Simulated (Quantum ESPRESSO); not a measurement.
**MnNi$_{3}$: band-structure run (part 1 of 3)**

System: MnNi$_{3}$ (Pm-3m, 4 atoms in the cell).
Method: Kohn-Sham DFT of a periodic cell, PBEsol, GBRV 1.5 PBEsol, spin-polarised (Quantum ESPRESSO 7.5).

The structure derives from an entry of the Crystallography Open Database.

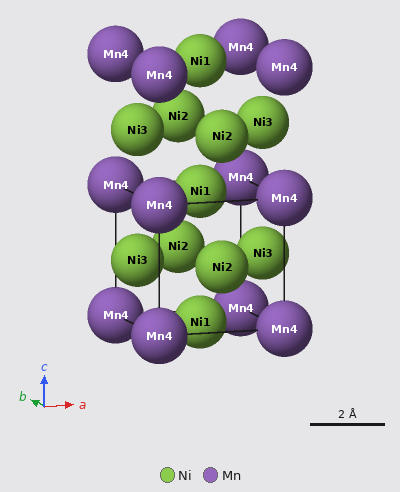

*The structure (spheres-only view of the cell of the calculation, repeated 1 × 1 × 2, seen slightly off an axis; atoms are numbered from 1 in the order of the input). An atom can appear more than once, as a periodic image.*

The input:
```
&CONTROL
  calculation = 'scf'
  prefix = 'pwscf'
  outdir = './tmp'
  pseudo_dir = './pseudo'
  tprnfor = .true.
  tstress = .true.
  disk_io = 'low'
/
&SYSTEM
  ibrav = 0
  nat = 4
  ntyp = 2
  ecutwfc = 45
  ecutrho = 360
  nbnd = 49
  occupations = 'smearing'
  smearing = 'fd'
  degauss = 0.00367493
  nspin = 2
  starting_magnetization(1) = 0.0556
  starting_magnetization(2) = 0.2667
/
&ELECTRONS
  conv_thr = 8d-10
  electron_maxstep = 120
  mixing_beta = 0.3
/
ATOMIC_SPECIES
Ni    58.6934 ni_pbesol_v1.4.uspp.F.UPF
Mn    54.9380 mn_pbesol_v1.5.uspp.F.UPF
CELL_PARAMETERS angstrom
   3.5930000000    0.0000000000    0.0000000000
   0.0000000000    3.5930000000    0.0000000000
   0.0000000000    0.0000000000    3.5930000000
ATOMIC_POSITIONS crystal
Ni     0.5000000000    0.5000000000    0.0000000000
Ni     0.5000000000    0.0000000000    0.5000000000
Ni     0.0000000000    0.5000000000    0.5000000000
Mn     0.0000000000    0.0000000000    0.0000000000
K_POINTS automatic
7 7 7 0 0 0
```

File bands.in:
```
&CONTROL
  calculation = 'bands'
  prefix = 'pwscf'
  outdir = './tmp'
  pseudo_dir = './pseudo'
  disk_io = 'low'
  verbosity = 'high'
/
&SYSTEM
  ibrav = 0
  nat = 4
  ntyp = 2
  ecutwfc = 45
  ecutrho = 360
  nbnd = 49
  occupations = 'smearing'
  smearing = 'fd'
  degauss = 0.00367493
  nspin = 2
  starting_magnetization(1) = 0.0556
  starting_magnetization(2) = 0.2667
/
&ELECTRONS
  conv_thr = 1d-08
  electron_maxstep = 120
  mixing_beta = 0.3
  diago_full_acc = .true.
  startingwfc = 'random'
/
ATOMIC_SPECIES
Ni    58.6934 ni_pbesol_v1.4.uspp.F.UPF
Mn    54.9380 mn_pbesol_v1.5.uspp.F.UPF
CELL_PARAMETERS angstrom
   3.5930000000    0.0000000000    0.0000000000
   0.0000000000    3.5930000000    0.0000000000
   0.0000000000    0.0000000000    3.5930000000
ATOMIC_POSITIONS crystal
Ni     0.5000000000    0.5000000000    0.0000000000
Ni     0.5000000000    0.0000000000    0.5000000000
Ni     0.0000000000    0.5000000000    0.5000000000
Mn     0.0000000000    0.0000000000    0.0000000000
K_POINTS crystal
60
 0.0000000000  0.0000000000  0.0000000000 1
 0.0000000000  0.0714285714  0.0000000000 1
 0.0000000000  0.1428571429  0.0000000000 1
 0.0000000000  0.2142857143  0.0000000000 1
 0.0000000000  0.2857142857  0.0000000000 1
 0.0000000000  0.3571428571  0.0000000000 1
 0.0000000000  0.4285714286  0.0000000000 1
 0.0000000000  0.5000000000  0.0000000000 1
 0.0714285714  0.5000000000  0.0000000000 1
 0.1428571429  0.5000000000  0.0000000000 1
 0.2142857143  0.5000000000  0.0000000000 1
 0.2857142857  0.5000000000  0.0000000000 1
 0.3571428571  0.5000000000  0.0000000000 1
 0.4285714286  0.5000000000  0.0000000000 1
 0.5000000000  0.5000000000  0.0000000000 1
 0.4545454545  0.4545454545  0.0000000000 1
 0.4090909091  0.4090909091  0.0000000000 1
 0.3636363636  0.3636363636  0.0000000000 1
 0.3181818182  0.3181818182  0.0000000000 1
 0.2727272727  0.2727272727  0.0000000000 1
 0.2272727273  0.2272727273  0.0000000000 1
 0.1818181818  0.1818181818  0.0000000000 1
 0.1363636364  0.1363636364  0.0000000000 1
 0.0909090909  0.0909090909  0.0000000000 1
 0.0454545455  0.0454545455  0.0000000000 1
 0.0000000000  0.0000000000  0.0000000000 1
 0.0357142857  0.0357142857  0.0357142857 1
 0.0714285714  0.0714285714  0.0714285714 1
 0.1071428571  0.1071428571  0.1071428571 1
 0.1428571429  0.1428571429  0.1428571429 1
 0.1785714286  0.1785714286  0.1785714286 1
 0.2142857143  0.2142857143  0.2142857143 1
 0.2500000000  0.2500000000  0.2500000000 1
 0.2857142857  0.2857142857  0.2857142857 1
 0.3214285714  0.3214285714  0.3214285714 1
 0.3571428571  0.3571428571  0.3571428571 1
 0.3928571429  0.3928571429  0.3928571429 1
 0.4285714286  0.4285714286  0.4285714286 1
 0.4642857143  0.4642857143  0.4642857143 1
 0.5000000000  0.5000000000  0.5000000000 1
 0.4545454545  0.5000000000  0.4545454545 1
 0.4090909091  0.5000000000  0.4090909091 1
 0.3636363636  0.5000000000  0.3636363636 1
 0.3181818182  0.5000000000  0.3181818182 1
 0.2727272727  0.5000000000  0.2727272727 1
 0.2272727273  0.5000000000  0.2272727273 1
 0.1818181818  0.5000000000  0.1818181818 1
 0.1363636364  0.5000000000  0.1363636364 1
 0.0909090909  0.5000000000  0.0909090909 1
 0.0454545455  0.5000000000  0.0454545455 1
 0.0000000000  0.5000000000  0.0000000000 1
 0.5000000000  0.5000000000  0.0000000000 1
 0.5000000000  0.5000000000  0.0625000000 1
 0.5000000000  0.5000000000  0.1250000000 1
 0.5000000000  0.5000000000  0.1875000000 1
 0.5000000000  0.5000000000  0.2500000000 1
 0.5000000000  0.5000000000  0.3125000000 1
 0.5000000000  0.5000000000  0.3750000000 1
 0.5000000000  0.5000000000  0.4375000000 1
 0.5000000000  0.5000000000  0.5000000000 1
```

Run on 2 threads of Arm Neoverse V2, 24 GiB of memory available, shared host.

Launch command:
```bash
OMP_NUM_THREADS=1 mpirun -n 2 pw.x -nk 2 -in pw.in > pw.out
OMP_NUM_THREADS=1 mpirun -n 2 pw.x -nk 2 -in bands.in > bands.out
```

Output:
```
This program is part of the open-source Quantum ESPRESSO suite
     for quantum simulation of materials; please cite
         "P. Giannozzi et al., J. Phys.:Condens. Matter 21 395502 (2009);
         "P. Giannozzi et al., J. Phys.:Condens. Matter 29 465901 (2017);
         "P. Giannozzi et al., J. Chem. Phys. 152 154105 (2020);
          URL
     in publications or presentations arising from this work. More details at

     Message from routine setup:
     using ibrav=0 with symmetry is DISCOURAGED, use correct ibrav instead

     K-points division:     npool     =       2
     Subspace diagonalization in iterative solution of the eigenvalue problem:
     a serial algorithm will be used

     G-vector sticks info
     --------------------
     sticks:   dense  smooth     PW     G-vecs:    dense   smooth      PW
     Sum        1313     665    193                36137    12893    2103

     Using Slab Decomposition

     bravais-lattice index     =            0
     lattice parameter (alat)  =       6.7898  a.u.
     unit-cell volume          =     313.0172 (a.u.)^3
     number of atoms/cell      =            4
     number of atomic types    =            2
     number of electrons       =        69.00
     number of Kohn-Sham states=           49
     kinetic-energy cutoff     =      45.0000  Ry
     charge density cutoff     =     360.0000  Ry
     scf convergence threshold =      8.0E-10
     mixing beta               =       0.3000
     number of iterations used =            8  plain     mixing
     Exchange-correlation= SLA  PW   PSX  PSC
                           (   1   4  10   8   0   0   0)

     celldm(1)=   6.789786  celldm(2)=   0.000000  celldm(3)=   0.000000
     celldm(4)=   0.000000  celldm(5)=   0.000000  celldm(6)=   0.000000

     crystal axes: (cart. coord. in units of alat)
               a(1) = (   1.000000   0.000000   0.000000 )
               a(2) = (   0.000000   1.000000   0.000000 )
               a(3) = (   0.000000   0.000000   1.000000 )

     reciprocal axes: (cart. coord. in units 2 pi/alat)
               b(1) = (  1.000000  0.000000  0.000000 )
               b(2) = (  0.000000  1.000000  0.000000 )
               b(3) = (  0.000000  0.000000  1.000000 )

     PseudoPot. # 1 for Ni read from file:
     ni_pbesol_v1.4.uspp.F.UPF
     Pseudo is Ultrasoft + core correction, Zval = 18.0
     Generated by new atomic code, or converted to UPF format
     Using radial grid of  865 points,  6 beta functions with:
                l(1) =   0
                l(2) =   0
                l(3) =   1
                l(4) =   1
                l(5) =   2
                l(6) =   2
     Q(r) pseudized with 10 coefficients,  rinner =    0.980   0.980   0.980
                                                       0.980   0.980

     PseudoPot. # 2 for Mn read from file:
     mn_pbesol_v1.5.uspp.F.UPF
     Pseudo is Ultrasoft + core correction, Zval = 15.0
     Generated by new atomic code, or converted to UPF format
     Using radial grid of  859 points,  6 beta functions with:
                l(1) =   0
                l(2) =   0
                l(3) =   1
                l(4) =   1
                l(5) =   2
                l(6) =   2
     Q(r) pseudized with  8 coefficients,  rinner =    0.950   0.950   0.950
                                                       0.950   0.950

     atomic species   valence    mass     pseudopotential
     Ni               18.00    58.69340     Ni( 1.00)
     Mn               15.00    54.93800     Mn( 1.00)

     Starting magnetic structure
     atomic species   magnetization
     Ni              0.056
     Mn              0.267

     48 Sym. Ops., with inversion, found

   Cartesian axes

     site n.     atom                  positions (alat units)
         1        Ni     tau(   1) = (   0.5000000   0.5000000   0.0000000  )
         2        Ni     tau(   2) = (   0.5000000   0.0000000   0.5000000  )
         3        Ni     tau(   3) = (   0.0000000   0.5000000   0.5000000  )
         4        Mn     tau(   4) = (   0.0000000   0.0000000   0.0000000  )

     number of k points=    20  Fermi-Dirac smearing, width (Ry)=  0.0037
                       cart. coord. in units 2pi/alat
        k(    1) = (   0.0000000   0.0000000   0.0000000), wk =   0.0029155
        k(    2) = (   0.0000000   0.0000000   0.1428571), wk =   0.0174927
        k(    3) = (   0.0000000   0.0000000   0.2857143), wk =   0.0174927
        k(    4) = (   0.0000000   0.0000000   0.4285714), wk =   0.0174927
        k(    5) = (   0.0000000   0.1428571   0.1428571), wk =   0.0349854
        k(    6) = (   0.0000000   0.1428571   0.2857143), wk =   0.0699708
        k(    7) = (   0.0000000   0.1428571   0.4285714), wk =   0.0699708
        k(    8) = (   0.0000000   0.2857143   0.2857143), wk =   0.0349854
        k(    9) = (   0.0000000   0.2857143   0.4285714), wk =   0.0699708
        k(   10) = (   0.0000000   0.4285714   0.4285714), wk =   0.0349854
        k(   11) = (   0.1428571   0.1428571   0.1428571), wk =   0.0233236
        k(   12) = (   0.1428571   0.1428571   0.2857143), wk =   0.0699708
        k(   13) = (   0.1428571   0.1428571   0.4285714), wk =   0.0699708
        k(   14) = (   0.1428571   0.2857143   0.2857143), wk =   0.0699708
        k(   15) = (   0.1428571   0.2857143   0.4285714), wk =   0.1399417
        k(   16) = (   0.1428571   0.4285714   0.4285714), wk =   0.0699708
        k(   17) = (   0.2857143   0.2857143   0.2857143), wk =   0.0233236
        k(   18) = (   0.2857143   0.2857143   0.4285714), wk =   0.0699708
        k(   19) = (   0.2857143   0.4285714   0.4285714), wk =   0.0699708
        k(   20) = (   0.4285714   0.4285714   0.4285714), wk =   0.0233236

     Dense  grid:    36137 G-vectors     FFT dimensions: (  45,  45,  45)

     Smooth grid:    12893 G-vectors     FFT dimensions: (  30,  30,  30)

     Check: negative core charge=   -0.000014
     Generating pointlists ...
     new r_m :   0.2917 (alat units)  1.9805 (a.u.) for type    1
     new r_m :   0.2917 (alat units)  1.9805 (a.u.) for type    2

     Initial potential from superposition of free atoms

     starting charge      62.4999, renormalised to      69.0000
     Starting wfcs are   52 randomized atomic wfcs

     Self-consistent Calculation

     iteration #  1     ecut=    45.00 Ry     beta= 0.30
     Davidson diagonalization with overlap
     ethr =  1.00E-02,  avg # of iterations =  4.7

     total energy              =   -1216.70738578 Ry
     estimated scf accuracy    <      97.36107244 Ry

     total magnetization       =     2.33 Bohr mag/cell
     absolute magnetization    =     2.33 Bohr mag/cell

     iteration #  2     ecut=    45.00 Ry     beta= 0.30
     Davidson diagonalization with overlap
     ethr =  1.00E-02,  avg # of iterations =  3.0

     total energy              =   -1236.46797767 Ry
     estimated scf accuracy    <      42.53896243 Ry

     total magnetization       =     0.28 Bohr mag/cell
     absolute magnetization    =     0.33 Bohr mag/cell

     iteration #  3     ecut=    45.00 Ry     beta= 0.30
     Davidson diagonalization with overlap
     ethr =  1.00E-02,  avg # of iterations =  3.0

     total energy              =   -1239.67776554 Ry
     estimated scf accuracy    <       3.12845355 Ry

     total magnetization       =     5.07 Bohr mag/cell
     absolute magnetization    =     5.29 Bohr mag/cell

     iteration #  4     ecut=    45.00 Ry     beta= 0.30
     Davidson diagonalization with overlap
     ethr =  4.53E-03,  avg # of iterations =  1.4

     total energy              =   -1239.75625314 Ry
     estimated scf accuracy    <       7.76356542 Ry

     total magnetization       =     2.49 Bohr mag/cell
     absolute magnetization    =     2.51 Bohr mag/cell

     iteration #  5     ecut=    45.00 Ry     beta= 0.30
     Davidson diagonalization with overlap
     ethr =  4.53E-03,  avg # of iterations =  1.1

     total energy              =   -1240.24743963 Ry
     estimated scf accuracy    <       0.74209670 Ry

     total magnetization       =     5.12 Bohr mag/cell
     absolute magnetization    =     5.36 Bohr mag/cell

     iteration #  6     ecut=    45.00 Ry     beta= 0.30
     Davidson diagonalization with overlap
     ethr =  1.08E-03,  avg # of iterations =  1.8

     total energy              =   -1240.37038966 Ry
     estimated scf accuracy    <       0.89439343 Ry

     total magnetization       =     3.40 Bohr mag/cell
     absolute magnetization    =     3.68 Bohr mag/cell

     iteration #  7     ecut=    45.00 Ry     beta= 0.30
     Davidson diagonalization with overlap
     ethr =  1.08E-03,  avg # of iterations =  1.0

     total energy              =   -1240.34213898 Ry
     estimated scf accuracy    <       0.51397054 Ry

     total magnetization       =     3.69 Bohr mag/cell
     absolute magnetization    =     3.98 Bohr mag/cell

     iteration #  8     ecut=    45.00 Ry     beta= 0.30
     Davidson diagonalization with overlap
     ethr =  7.45E-04,  avg # of iterations =  1.0

     negative rho (up, down):  0.000E+00 6.134E-05

     total energy              =   -1240.35137368 Ry
     estimated scf accuracy    <       0.03818654 Ry

     total magnetization       =     4.37 Bohr mag/cell
     absolute magnetization    =     4.74 Bohr mag/cell

     iteration #  9     ecut=    45.00 Ry     beta= 0.30
     Davidson diagonalization with overlap
     ethr =  5.53E-05,  avg # of iterations =  1.8

     total energy              =   -1240.35902846 Ry
     estimated scf accuracy    <       0.03936998 Ry

     total magnetization       =     4.78 Bohr mag/cell
     absolute magnetization    =     5.18 Bohr mag/cell

     iteration # 10     ecut=    45.00 Ry     beta= 0.30
     Davidson diagonalization with overlap
     ethr =  5.53E-05,  avg # of iterations =  1.0

     total energy              =   -1240.36108439 Ry
     estimated scf accuracy    <       0.01963556 Ry

     total magnetization       =     4.81 Bohr mag/cell
     absolute magnetization    =     5.19 Bohr mag/cell

     iteration # 11     ecut=    45.00 Ry     beta= 0.30
     Davidson diagonalization with overlap
     ethr =  2.85E-05,  avg # of iterations =  1.0

     total energy              =   -1240.35954775 Ry
     estimated scf accuracy    <       0.03727937 Ry
```

The PBEsol band structure behind this (4 atoms in its input) took 98 s of wall time on 2 MPI ranks of Arm Neoverse V2. The machine was shared, so the time is rough.
